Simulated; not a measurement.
# Electron bands of Se

Selenium (Se) in the trigonal space group P3₂21; a = 4.355 Å and c = 4.949 Å. The plot shows bands taken from a PBE calculation with spin–orbit coupling by the program (a plane-wave cutoff of 420 eV and 9 × 9 × 6 k-points). Dots are the computed points. Zero is the top of the valence band.

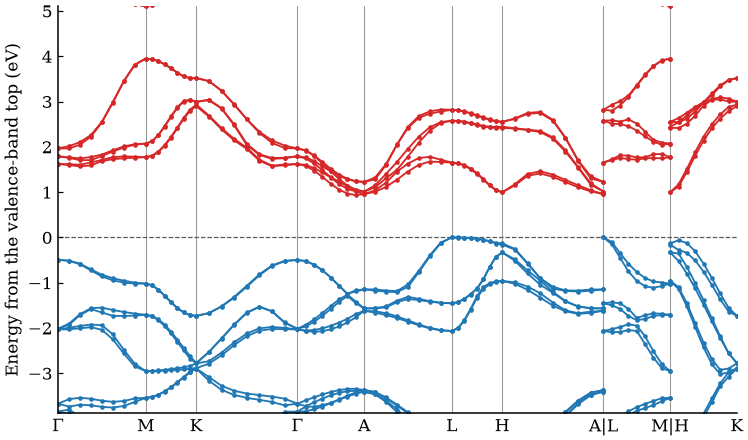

Along this path the valence-band top lies at L and the conduction-band bottom between A and Γ (about 13 % of the way from A). That makes an indirect gap of 0.94 eV. Vertical transitions start at 1.13 eV, at H. PBE as a rule gives too small a gap, so the measured one is probably larger.

| point | highest filled (eV) | lowest empty (eV) | difference (eV) |
| --- | --- | --- | --- |
| Γ | −0.50 | 1.62 | 2.12 |
| M | −1.02 | 1.77 | 2.79 |
| K | −1.73 | 2.90 | 4.63 |
| A | −1.15 | 0.96 | 2.10 |
| L | 0.00 | 1.65 | 1.65 |
| H | −0.13 | 1.00 | 1.13 |

Wall times of the underlying runs (PBE, spin-orbit, Se, 3 atoms, k-mesh 9×9×6, cutoff 420 eV), all on 2 threads of AMD EPYC 9R45 (Zen 5), shared host:

| run | dense mesh | wall time |
| --- | --- | --- |
| SCF | – | 10 s |
| SCF, dense-mesh levels and bands, from a saved state | 18×18×10 | 64 s |
